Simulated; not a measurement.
# The band structure of Al₂O₃

Al₂O₃ in the trigonal space group R3m, a = 3.016 Å and c = 17.320 Å. The plot shows bands taken from a PBEsol calculation by the program (a plane-wave cutoff of 600 eV and 9 × 9 × 9 k-points). Dots are the computed points. Zero is the top of the valence band.

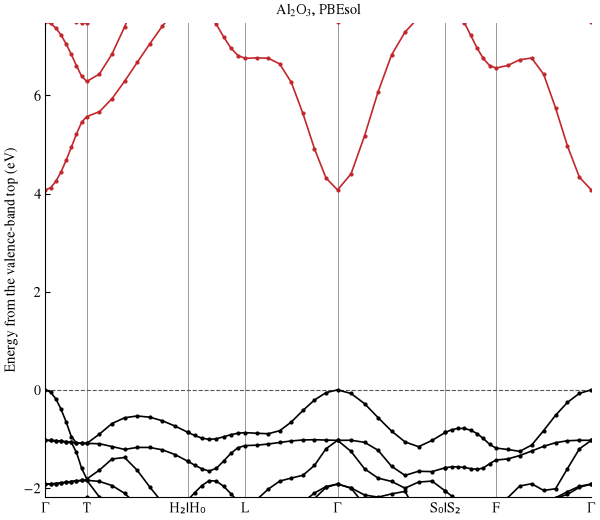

Both band edges lie at Γ on this path. The gap is 4.07 eV and direct on this path, to within 0.01 eV. PBEsol as a rule gives too small a gap, so the measured one is probably larger. This is not the usual form of Al₂O₃, which has the space group R3̄c.

| point | highest filled (eV) | lowest empty (eV) | difference (eV) |
| --- | --- | --- | --- |
| Γ | 0.00 | 4.07 | 4.07 |
| T | −1.09 | 5.57 | 6.66 |
| H₂ | −0.86 | 7.91 | 8.77 |
| H₀ | −0.86 | 7.91 | 8.77 |
| L | −0.87 | 6.76 | 7.63 |
| S₀ | −0.87 | 7.92 | 8.78 |
| S₂ | −0.87 | 7.92 | 8.78 |
| F | −1.19 | 6.56 | 7.74 |

Some of these levels lie outside the frame of the plot.

The run (SCF, dense-mesh levels and bands, from a saved state, PBEsol, Al2O3, 5 atoms, k-mesh 9×9×9, cutoff 600 eV, dense mesh 12×12×12) took 7.6 s on 4 threads of Arm Neoverse V2, shared host. The earlier runs whose files it reads are not counted.
